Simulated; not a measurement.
## Ti_Si in SiO2 (P3_121), charge −1

Aim: the structure, spin and electronic states of Ti_Si in SiO2 (P3_121) with charge −1. The model is a cell of 72 host atoms with 1 Si taken out and 1 Ti put in.

Program: an electronic-structure code. Level of theory: plane-wave PAW DFT, r2SCAN; relaxation and single points of a defect supercell at fixed charge in a uniform background. Results are calculated unless marked as measured.

**1. The starting structure**

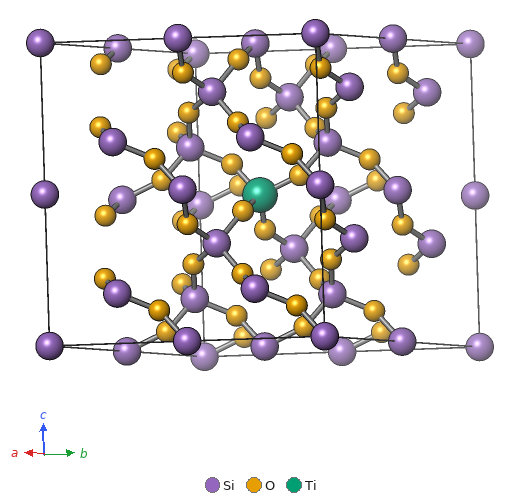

The starting structure, seen slightly off an axis (silicon purple, oxygen orange, titanium teal). Bonds to atoms that aren't drawn are left out. Some periodic images of atoms are drawn too.

The cell holds 72 atoms: 23 Si, 48 O and 1 Ti. Its edges and angles: a = 9.842 Å, b = 9.842 Å, c = 10.833 Å, α = 90.0°, β = 90.0°, γ = 120.0°. It derives from SiO2 (space group P3_121). Nearest the centre at fractional (0.266, 0.266, 0.500): Ti10 at 0.00 Å, O9 at 1.61 Å, O14 at 1.61 Å, O16 at 1.62 Å, O4 at 1.62 Å, Si30 at 3.06 Å, Si38 at 3.06 Å, Si12 at 3.06 Å. The cell carries charge −1.

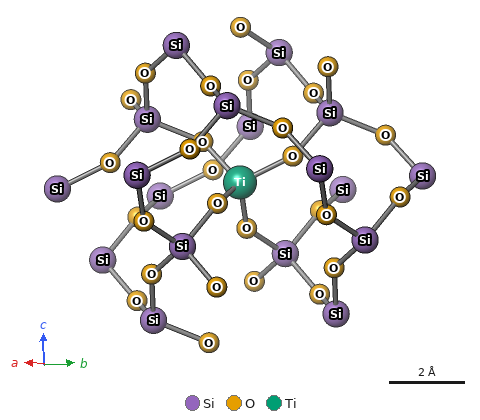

The atoms within 5 Å of the centre.

The host's dielectric constants go in as inputs: (2.49, 2.49, 2.52) for the electrons alone, (4.64, 4.64, 4.86) with the ions, computed on the host (DFPT, PBEsol, on the r2SCAN cell), and a cell off the functional's own equilibrium shifts the ionic part.

The cell's shortest repeat is 9.8 Å.

Spin is on, and the cell's moment is fixed at 1 μB.

**2. Relaxation, r2SCAN**

Each atom starts 0.05 Å or so off its site in a random direction: a symmetric start keeps its symmetry, and would miss off-centre moves and Jahn–Teller distortions. Forces are taken at one point at (¼, ¼, ¼). The cell holds 1 electron more than the neutral one, with a uniform background that keeps it neutral on the whole. The electron count is odd, so at least one spin is unpaired; this run locks the moment at 1 μB.

File qm1_M1.relax/input.yaml:

```yaml
crystal:
  lattice:
    - [9.84220413, 0.0, 0.0]
    - [-4.92110207, 8.52359881, 0.0]
    - [0.0, 0.0, 10.83306953]
  atoms:
    - { symbol: Si, position: [0.26551436, 0.26551436, 0.0] }
    - { symbol: Si, position: [0.0, 0.23448564, 0.33333333] }
    - { symbol: Si, position: [0.23448564, 0.0, 0.16666667] }
    - { symbol: O, position: [0.13451903, 0.2066065, 0.39229212] }
    - { symbol: O, position: [0.2933935, 0.42791253, 0.05895878] }
    - { symbol: O, position: [0.07208747, 0.36548097, 0.22562545] }
    - { symbol: O, position: [0.2066065, 0.13451903, 0.10770788] }
    - { symbol: O, position: [0.36548097, 0.07208747, 0.27437455] }
    - { symbol: O, position: [0.42791253, 0.2933935, 0.44104122] }
    - { symbol: Ti, position: [0.26551436, 0.26551436, 0.5] }
    - { symbol: Si, position: [0.0, 0.23448564, 0.83333333] }
    - { symbol: Si, position: [0.23448564, 0.0, 0.66666667] }
    - { symbol: O, position: [0.13451903, 0.2066065, 0.89229212] }
    - { symbol: O, position: [0.2933935, 0.42791253, 0.55895878] }
    - { symbol: O, position: [0.07208747, 0.36548097, 0.72562545] }
    - { symbol: O, position: [0.2066065, 0.13451903, 0.60770788] }
    - { symbol: O, position: [0.36548097, 0.07208747, 0.77437455] }
    - { symbol: O, position: [0.42791253, 0.2933935, 0.94104122] }
    - { symbol: Si, position: [0.26551436, 0.76551436, 0.0] }
    - { symbol: Si, position: [0.0, 0.73448564, 0.33333333] }
    - { symbol: Si, position: [0.23448564, 0.5, 0.16666667] }
    - { symbol: O, position: [0.13451903, 0.7066065, 0.39229212] }
    - { symbol: O, position: [0.2933935, 0.92791253, 0.05895878] }
    - { symbol: O, position: [0.07208747, 0.86548097, 0.22562545] }
    - { symbol: O, position: [0.2066065, 0.63451903, 0.10770788] }
    - { symbol: O, position: [0.36548097, 0.57208747, 0.27437455] }
    - { symbol: O, position: [0.42791253, 0.7933935, 0.44104122] }
    - { symbol: Si, position: [0.26551436, 0.76551436, 0.5] }
    - { symbol: Si, position: [0.0, 0.73448564, 0.83333333] }
    - { symbol: Si, position: [0.23448564, 0.5, 0.66666667] }
    - { symbol: O, position: [0.13451903, 0.7066065, 0.89229212] }
    - { symbol: O, position: [0.2933935, 0.92791253, 0.55895878] }
    - { symbol: O, position: [0.07208747, 0.86548097, 0.72562545] }
    - { symbol: O, position: [0.2066065, 0.63451903, 0.60770788] }
    - { symbol: O, position: [0.36548097, 0.57208747, 0.77437455] }
    - { symbol: O, position: [0.42791253, 0.7933935, 0.94104122] }
    - { symbol: Si, position: [0.76551436, 0.26551436, 0.0] }
    - { symbol: Si, position: [0.5, 0.23448564, 0.33333333] }
    - { symbol: Si, position: [0.73448564, 0.0, 0.16666667] }
    - { symbol: O, position: [0.63451903, 0.2066065, 0.39229212] }
    - { symbol: O, position: [0.7933935, 0.42791253, 0.05895878] }
    - { symbol: O, position: [0.57208747, 0.36548097, 0.22562545] }
    - { symbol: O, position: [0.7066065, 0.13451903, 0.10770788] }
    - { symbol: O, position: [0.86548097, 0.07208747, 0.27437455] }
    - { symbol: O, position: [0.92791253, 0.2933935, 0.44104122] }
    - { symbol: Si, position: [0.76551436, 0.26551436, 0.5] }
    - { symbol: Si, position: [0.5, 0.23448564, 0.83333333] }
    - { symbol: Si, position: [0.73448564, 0.0, 0.66666667] }
    - { symbol: O, position: [0.63451903, 0.2066065, 0.89229212] }
    - { symbol: O, position: [0.7933935, 0.42791253, 0.55895878] }
    - { symbol: O, position: [0.57208747, 0.36548097, 0.72562545] }
    - { symbol: O, position: [0.7066065, 0.13451903, 0.60770788] }
    - { symbol: O, position: [0.86548097, 0.07208747, 0.77437455] }
    - { symbol: O, position: [0.92791253, 0.2933935, 0.94104122] }
    - { symbol: Si, position: [0.76551436, 0.76551436, 0.0] }
    - { symbol: Si, position: [0.5, 0.73448564, 0.33333333] }
    - { symbol: Si, position: [0.73448564, 0.5, 0.16666667] }
    - { symbol: O, position: [0.63451903, 0.7066065, 0.39229212] }
    - { symbol: O, position: [0.7933935, 0.92791253, 0.05895878] }
    - { symbol: O, position: [0.57208747, 0.86548097, 0.22562545] }
    - { symbol: O, position: [0.7066065, 0.63451903, 0.10770788] }
    - { symbol: O, position: [0.86548097, 0.57208747, 0.27437455] }
    - { symbol: O, position: [0.92791253, 0.7933935, 0.44104122] }
    - { symbol: Si, position: [0.76551436, 0.76551436, 0.5] }
    - { symbol: Si, position: [0.5, 0.73448564, 0.83333333] }
    - { symbol: Si, position: [0.73448564, 0.5, 0.66666667] }
    - { symbol: O, position: [0.63451903, 0.7066065, 0.89229212] }
    - { symbol: O, position: [0.7933935, 0.92791253, 0.55895878] }
    - { symbol: O, position: [0.57208747, 0.86548097, 0.72562545] }
    - { symbol: O, position: [0.7066065, 0.63451903, 0.60770788] }
    - { symbol: O, position: [0.86548097, 0.57208747, 0.77437455] }
    - { symbol: O, position: [0.92791253, 0.7933935, 0.94104122] }
  host:
    repeats: [2, 2, 2]
    atoms:
      - { symbol: Si, position: [0.53102872, 0.53102872, 0.0] }
      - { symbol: Si, position: [0.0, 0.46897128, 0.66666667] }
      # ... 7 more atoms of the perfect host
total_charge: -1
basis:
  ecutwfc: 500
  xc_grid: 2
hamiltonian:
  xc: r2scan
  pseudopotentials: { kind: paw, paw: { folder: soft_1 } }
kpoints:
  mp_grid: { grid: [1, 1, 1], shift: [0.25, 0.25, 0.25] }
magnetization:
  spin_polarized: true
  initial_magnetization: 1
  spin_locking: { lock_magnetization: hard }
scf:
  occupations: { method: fixed }
  max_iter: 60
output:
  forces: true
  charged_corrections:
    epsilon: [2.49, 2.49, 2.52]
    static_epsilon: [4.64, 4.64, 4.86]
    defect_position: [0.265514, 0.265514, 0.5]
relax:
  f_tol: 0.02
  max_steps: 80
  random_displacement: { amplitude: 0.05, seed: 8161 }
checkpoint:
  write: "../qm1_M1.relax.run"
  compress: false
  write_wavefunctions: true
  write_every: 100000
```

Launch:

```console
> dft run input.yaml --threads 8 --pin off --max-ram 22609MiB --backend cpu --events-out ev --progress --plain --runs-dir out
```

Numbers of over 12 decimals in the logs are rounded to 6 here.

The log of the run:

```text
[... repeated set-up lines and file paths are left out, and long positions are rounded to six places ...]
Warning: This run holds its total moment fixed (magnetization.spin_locking.lock_magnetization: hard) and mixes its density by anderson or broyden (scf.mixing.algorithm, typed or taken by auto). [...]
Engine: dft, aarch64-unknown-linux-gnu
Pseudopotentials: kind: paw
Pseudopotential: Si, paw, valence charge 4, recommended cutoff 500 eV (meta_gga), soft_1/Si.paw
Pseudopotential: O, paw, valence charge 6, recommended cutoff 500 eV (meta_gga), soft_1/O.paw
Pseudopotential: Ti, paw, valence charge 12, recommended cutoff 500 eV (meta_gga), soft_1/Ti.paw
Functional definition: r2SCAN
  parameter k0 = 0.174
  parameter k1 = 0.065
  parameter a1 = 4.9479
  exchange = r2scan_x(k0 = k0, k1 = k1, a1 = a1)
  correlation = r2scan_c
Crystal: 72 atoms, lattice volume = 908.797 Å³
Basis set: ecut = 500 eV, 23025 PW (Γ), exchange–correlation on 144×144×160 points (8 copies of the dense FFT grid, shifted against one another)
Bands: 269, of which v1, the nominal top of the filled ones, is band 197 counted from 1 (196 counted from 0)
Symmetry: 1 space group operations
k-points: 1
Non-local potential: Si, projectors of the file, l = 0: 2, l = 1: 2, l = 2: 1
Non-local potential: O, projectors of the file, l = 0: 2, l = 1: 2, l = 2: 1
Non-local potential: Ti, projectors of the file, l = 0: 3, l = 1: 2, l = 2: 3, l = 3: 1
PAW form: soft (Blöchl's): semilocal exchange-correlation on the pseudo side does not see the compensation charge
PAW frozen core: Si, regenerated for the run's functional (the file was generated under x = pbe(κ = 0.804, μ = 0.219515), c = pbe(β = 0.066725))
PAW frozen core: O, regenerated for the run's functional (the file was generated under x = pbe(κ = 0.804, μ = 0.219515), c = pbe(β = 0.066725))
PAW frozen core: Ti, regenerated for the run's functional (the file was generated under x = pbe(κ = 0.804, μ = 0.219515), c = pbe(β = 0.066725))
PAW one-centre angular grid: Si, 302 points (default); XC on 160 Gauss nodes
PAW one-centre angular grid: O, 302 points (default); XC on 160 Gauss nodes
PAW one-centre angular grid: Ti, 590 points (default); XC on 160 Gauss nodes
Initial density: superposition of atomic densities (chi_scale 0.1, normalization cell, long waves kept (reshape's long-wave potential 0.34 eV rms))
Starting moments: Σ|m| = 1 μB on 72 of 72 sites
Initial wavefunctions: pseudopotential atomic-orbital guess
Functional: x = r2scan, c = r2scan; τ floored in thin density (d = 2e-4 eV/Å³)
SCF iter   1: F=—  HF=-44607.404542 eV  |F-HF|=—  |Δ(HF+E_count)|=         —  Δρ=6.74e-2 (↑6.74e-2 ↓6.35e-2)  dr2=1.65e2  dr2_τ=4.18e0  dr2_m=6.44e-1  M=1.000 μB ∫|m|=1.059 μB  β_m=1.20  ethr=3.10e-3  ⟨swp⟩=5.0  Hψ=1746  notcnv=0  defer=138
preconditioner: auto → Resta (q_TF=auto, 2.373 Å⁻¹)  ε∞=2.7  [insulator: Δε(μ)=0.073 eV  Ē_g=18.704 eV  n_scr=212 (ndim 8)  ℏωp=24.1 eV  f_vac=0.005  ε∞_Penn≈2.7]
spin=Collinear: Resta preconditioning applied to the charge; magnetization (m = ρ↑ − ρ↓) channel mixes plain (no charge-response kernel on spin).
SCF iter   2: F=—  HF=-44574.875223 eV  |F-HF|=—  |Δ(HF+E_count)|=    3.25e1  Δρ=3.34e-2 (↑3.27e-2 ↓3.34e-2)  dr2=4.50e1  dr2_τ=3.97e-1  dr2_m=2.13e-2  M=1.000 μB ∫|m|=1.097 μB  β_m=1.20  ethr=3.10e-3  ⟨swp⟩=4.0  Hψ=989  notcnv=0  defer=137  κ⁻¹=1.0e0(r=1)
SCF iter   3: F=—  HF=-44571.185631 eV  |F-HF|=—  |Δ(HF+E_count)|=    3.69e0  Δρ=2.19e-2 (↑2.19e-2 ↓1.65e-2)  dr2=6.64e0  dr2_τ=1.57e-1  dr2_m=5.26e-1  M=1.000 μB ∫|m|=1.127 μB  β_m=1.20  ethr=3.10e-3  ⟨swp⟩=3.0  Hψ=962  notcnv=0  defer=138  κ⁻¹=7.5e-2(r=2)
SCF iter   4: F=—  HF=-44571.442601 eV  |F-HF|=—  |Δ(HF+E_count)|=   2.57e-1  Δρ=1.27e-2 (↑1.23e-2 ↓1.27e-2)  dr2=2.99e0  dr2_τ=5.30e-2  dr2_m=5.46e-3  M=1.000 μB ∫|m|=1.049 μB  β_m=1.20  ethr=1.69e-3  ⟨swp⟩=2.0  Hψ=958  notcnv=0  defer=140  κ⁻¹=1.7e-2(r=3)
SCF iter   5: F=—  HF=-44571.883043 eV  |F-HF|=—  |Δ(HF+E_count)|=   4.40e-1  Δρ=7.60e-3 (↑7.60e-3 ↓6.19e-3)  dr2=1.08e0  dr2_τ=2.41e-2  dr2_m=3.76e-2  M=1.000 μB ∫|m|=1.053 μB  β_m=1.20  ethr=7.62e-4  ⟨swp⟩=4.0  Hψ=813  notcnv=0  defer=140  κ⁻¹=4.0e-3(r=4)
SCF iter   6: F=—  HF=-44571.969992 eV  |F-HF|=—  |Δ(HF+E_count)|=   8.69e-2  Δρ=4.33e-3 (↑4.33e-3 ↓3.81e-3)  dr2=2.93e-1  dr2_τ=7.82e-3  dr2_m=9.69e-3  M=1.000 μB ∫|m|=1.055 μB  β_m=1.20  ethr=2.76e-4  ⟨swp⟩=3.0  Hψ=883  notcnv=0  defer=141  κ⁻¹=3.1e-3(r=5)
SCF iter   7: F=—  HF=-44572.035164 eV  |F-HF|=—  |Δ(HF+E_count)|=   6.52e-2  Δρ=9.08e-4 (↑9.08e-4 ↓8.56e-4)  dr2=1.73e-2  dr2_τ=4.48e-4  dr2_m=1.62e-4  M=1.000 μB ∫|m|=1.040 μB  β_m=1.20  ethr=7.46e-5  ⟨swp⟩=4.0  Hψ=809  notcnv=0  defer=141  κ⁻¹=1.3e-4(r=6)
SCF iter   8: F=—  HF=-44572.041241 eV  |F-HF|=—  |Δ(HF+E_count)|=   6.08e-3  Δρ=5.01e-4 (↑5.01e-4 ↓4.93e-4)  dr2=5.91e-3  dr2_τ=1.34e-4  dr2_m=8.21e-5  M=1.000 μB ∫|m|=1.038 μB  β_m=1.20  ethr=4.41e-6  ⟨swp⟩=3.0  Hψ=879  notcnv=0  defer=141  κ⁻¹=3.2e-5(r=7)
SCF iter   9: F=—  HF=-44572.045171 eV  |F-HF|=—  |Δ(HF+E_count)|=   3.93e-3  Δρ=2.68e-4 (↑2.68e-4 ↓1.76e-4)  dr2=1.55e-3  dr2_τ=2.62e-5  dr2_m=7.06e-5  M=1.000 μB ∫|m|=1.037 μB  β_m=1.20  ethr=1.50e-6  ⟨swp⟩=2.0  Hψ=868  notcnv=0  defer=141  κ⁻¹=3.7e-6(r=8)
[...]
relax step   7: F+E_penalty+E_count = -44580.46359662 eV  Δ(F+E_penalty+E_count) = -1.138e-3 eV  max|allowed force component| = 1.743e-2 eV/Å  Δτ_max = 0.0072 Å  (8 SCF iters, dr2 threshold 5.63e-7 eV, accepted)
[...]
relax step   8: F+E_penalty+E_count = -44580.46359671 eV  Δ(F+E_penalty+E_count) = -9.061e-8 eV  max|allowed force component| = 1.741e-2 eV/Å  Δτ_max = 0.0000 Å  (5 SCF iters, accepted)
NSCF: frozen V_eff on 1 k-points
the band table was solved once a step of the walk had ended and its energy, with any forces and stress, was formed, with the checks that follow a solve (2872 applications of the Hamiltonian). They found nothing against the state; [...]
iter 1 solved again at ethr=7.84e-12 eV; its pass at ethr=3.10e-3 eV (dr2=3.08e-8 eV) is discarded
SCF iter   1: F=—  HF=-44580.463597 eV  |F-HF|=—  |Δ(HF+E_count)|=         —  Δρ=1.45e-6 (↑1.45e-6 ↓8.56e-7)  dr2=3.08e-8  dr2_τ=3.41e-10  dr2_m=1.03e-9  M=1.000 μB ∫|m|=1.090 μB  β_m=1.20  ethr=7.84e-12  ⟨swp⟩=1.0  Hψ=1498  notcnv=0
SCF iter   2: F=-44580.463597 eV  HF=-44580.463597 eV  |F-HF|=8.32e-9  |Δ(HF+E_count)|=   4.27e-9  Δρ=1.21e-6 (↑1.21e-6 ↓8.46e-7)  dr2=2.36e-8  dr2_τ=1.96e-10  dr2_m=3.51e-10  M=1.000 μB ∫|m|=1.090 μB  ethr=7.84e-12  ⟨swp⟩=3.0  Hψ=1139  notcnv=0
SCF 9 converged in 2 iterations: F = -44580.463597 eV  dr2 = 2.36e-8
NSCF: frozen V_eff on 1 k-points
the band table was solved once a step of the walk had ended and its energy, with any forces and stress, was formed, with the checks that follow a solve (1879 applications of the Hamiltonian). They found nothing against the state; [...]
SCF converged after 2 iterations
Stability not checked: this state was not tested for a lower state beside it, because the mixer in use, unlike msr1, does not test its closes by its own steps (another_mixer; see scf.mixing.algorithm and scf.lower_state_search)
Magnetization: 1.0000 μB (197.0000 up, 196.0000 down)
Absolute magnetization: 1.0830 μB (∫|ρ↑−ρ↓|, with the PAW one-centre terms)
Spin contamination: 0.0028 ħ² per cell (⟨S²⟩ above its minimum at these occupations)
Per-site moments (μB) at R_I (Å): [(5.449226365558847e-6, 0.665451), (0.000901874, 0.650042), (5.70699429082859e-5, 0.664183), [... 69 left out ...]
Free energy (F): -44580.463597 eV
Harris-Foulkes:  -44580.463597 eV  (|F-HF|=8.32e-9)
Internal energy: -44580.463597 eV  (E = F + TS)
E sigma→0 (E₀):  -44580.463597 eV
Fermi energy:    7.771112 (↑ 7.771112, ↓ 2.643706) eV
--- Per-component energies (eV) ---
  E_band       = -2124.807665
  E_kinetic    = 9648.574384
  E_local      = -24698.572943  (includes V_loc(G=0)·N_el)
  E_nonlocal   = 3035.446513
  E_hartree    = 9142.646737
  E_xc         = -4790.648995
  E_vxc        = -6345.891377  (∫ρ·V_xc dr)
  E_paw        = -20936.857454  (= ΣΔE_a)
  E_vpaw       = -2447.414249  (= ΣTr[D̂ρ^β])
  E_aug_tail   = 0.013555  (compensation charges beyond the density's cutoff)
  E_vtau       = 397.742109  (kinetic-family band-sum trace: ∫τ·v_τ [+ j·A + Jᵃ·Aᵃ] dr)
  E_ewald      = -15977.520803
  E_core_change = -3.544592  (= ΣΔE_core)
  E_smearing   = -0.000000  (= −TS)
  E_closure    = -0.000000  (closes the sum)
  E_deformation_potential = -12.002794  (in the stress; not in F)
  Σ components = -44580.463597   (vs F -44580.463597, Δ=0.00e0)
--- Forces (eV/Å), atoms counted from 1 ---
  atom   1  Si    -0.00347251    -0.00334609     0.00109267
  atom   2  Si    -0.00005288    -0.00245577    -0.00016322
  [... 1 atom left out ...]
  atom   4  O     -0.00005134     0.00366469    -0.00405544
  [... 4 atoms left out ...]
  atom   9  O     -0.00792443    -0.00800700    -0.00803452
  atom  10  Ti     0.00893956     0.01740868     0.00227414
  [... 1 atom left out ...]
  atom  12  Si    -0.00609988    -0.00201140    -0.00137629
  [... 1 atom left out ...]
  atom  14  O      0.00001185    -0.01244473     0.00605569
  [... 1 atom left out ...]
  atom  16  O      0.00429964     0.00299157     0.00324256
  [... 13 atoms left out ...]
  atom  30  Si    -0.00419588     0.00853425     0.00129652
  [... 1 atom left out ...]
  atom  32  O     -0.00031638    -0.00091852    -0.00093704
  [... 5 atoms left out ...]
  atom  38  Si     0.00965615     0.00332493    -0.00060559
  [... 34 atoms left out ...]
  max |Σ_I F_I| component: 1.21e-3 eV/Å
--- Charged-cell corrections in eV (Makov–Payne, q = -1.000 e, ε = [4.640, 4.640, 4.860]) ---
  F (periodic)     = -44580.463597  (uncorrected; the corrections below are reported, never added to it)
  E_corr1          = +0.447975  (monopole, q²α_M/2ε̄L, of the cell on which ε is isotropic)
  F Makov-Payne    = -44580.015622  (F + E_corr1; no measured alignment; for a localised charge, not one spread in a band: unchecked)
  no potential alignment in this run, which stands beside a crystal: run the host's input off dft write-host-input, and read the two finished runs by dft place-levels (neither reads a slab, a wire or a sheet, whose cell leaves a vacuum)
--- Band table (eV) ---
  k-point 0 ↑: bands = ["-53.0000", "-28.5414", "-28.3204", "-28.3146", [... 261 left out ...] "14.8535", "14.9014", "14.9455", "15.0004"]
  k-point 0 ↓: bands = ["-52.0059", "-28.2172", "-26.9804", "-26.8979", [... 261 left out ...] "14.8636", "14.9071", "14.9573", "15.0109"]
--- Relaxed structure (8 steps of the walk, 8 accepted, 0 SCFs on fresh bases) ---
  F+E_penalty+E_count = -44580.46359671 eV   max|allowed force component| = 1.741e-2 eV/Å
  atoms:
    - { symbol: Si, position: [0.270751, 0.270163, -0.000511] }
    - { symbol: Si, position: [0.003653, 0.230190, 0.324390] }
    [... 1 atom left out ...]
    - { symbol: O, position: [0.144798, 0.206235, 0.362494] }
    [... 4 atoms left out ...]
    - { symbol: O, position: [0.475519, 0.299645, 0.450398] }
    - { symbol: Ti, position: [0.283464, 0.282897, 0.499568] }
    [... 1 atom left out ...]
    - { symbol: Si, position: [0.230713, 0.002945, 0.674572] }
    [... 1 atom left out ...]
    - { symbol: O, position: [0.300319, 0.475012, 0.548712] }
    [... 1 atom left out ...]
    - { symbol: O, position: [0.206576, 0.143981, 0.636480] }
    [... 13 atoms left out ...]
    - { symbol: Si, position: [0.231838, 0.516828, 0.665595] }
    [... 1 atom left out ...]
    - { symbol: O, position: [0.288944, 0.941175, 0.556960] }
    [... 5 atoms left out ...]
    - { symbol: Si, position: [0.517368, 0.231261, 0.333467] }
    [... 34 atoms left out ...]
```

Elapsed: 3.7 min, on 8 threads of Arm Neoverse V2, shared host; peak memory 3.8 GiB.

(Continued in part 2 of 2.)

[Logs are printed without paths, hosts, clocks, repeated set-up lines and the standing remarks that a program may print on its own settings, such as how far it seeks lower states.]

[Hosts, paths, dates, database ids (printed as entryN), source tags and the programs' standing remarks are cut or masked in the printed files.]

[A defect's name tells the site on which it was built; relaxed atoms can leave that site.]

[For some hosts the program warned that the k-mesh of the response run may be too coarse for force constants and the static dielectric constant; such warnings are not shown here.]
